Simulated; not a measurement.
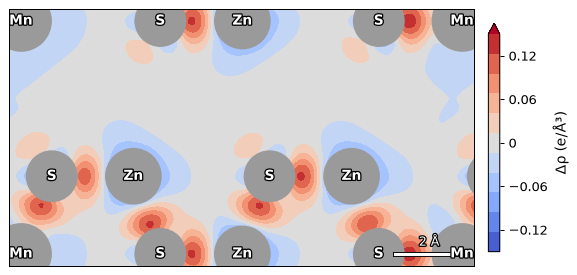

*MnZn3S4. Bonding charge density, ρ(crystal) − Σ ρ(neutral atoms): a map on the (110) plane of the conventional cell, with grey discs over the atomic cores. Cores are masked to 0.9 Å (Mn), 0.8 Å (Zn) and 0.7 Å (S).*

Space group P3m1; the calculation finds a residual pressure of about −4 GPa at this fixed cell; spin-polarised. Net moment 5.0 μB in the 8-atom cell of the calculation; other magnetic orders weren't tried. The cell comes from a database of computed structures, not from a measurement.

Method: DFT PBEsol, scalar-relativistic, plane waves, PAW.

In a PAW calculation such maps are meaningful between the atoms, not at the nuclei.

**Where does charge go when the atoms form this crystal?**

S–Zn (2.36 Å): Δρ is +0.08 e/Å³ at the midpoint.
- Mn–S (2.41 Å): Δρ is +0.09 e/Å³ at the midpoint.
- Over the whole cell, outside the masked cores, the largest gain, 0.14 e/Å³, lies 0.9 Å from a sulfur nucleus and 1.5 Å from a manganese one, and the largest loss lies at the edge of the masked core of Zn.
- The rearranged charge, half the integral of |Δρ|, is about 0.20 e an atom.
- Bader charges: Mn +1.12, Zn +0.87 and S −1.06 to −0.86 e.

**Metal or insulator at this level?**

It is gapped, with a Kohn–Sham gap of 0.44 eV on the k-point mesh.

Timing: the run behind this (8 atoms in its input) took 1.9 min of wall time on 2 threads of Arm Neoverse N1, with a peak memory of 0.6 GiB. Command: `dft run input.yaml --threads 2 --pin off --max-ram 4096MiB --backend cpu --events-out ev --progress --plain --runs-dir out`. The host was shared with other jobs. The program was a development build.
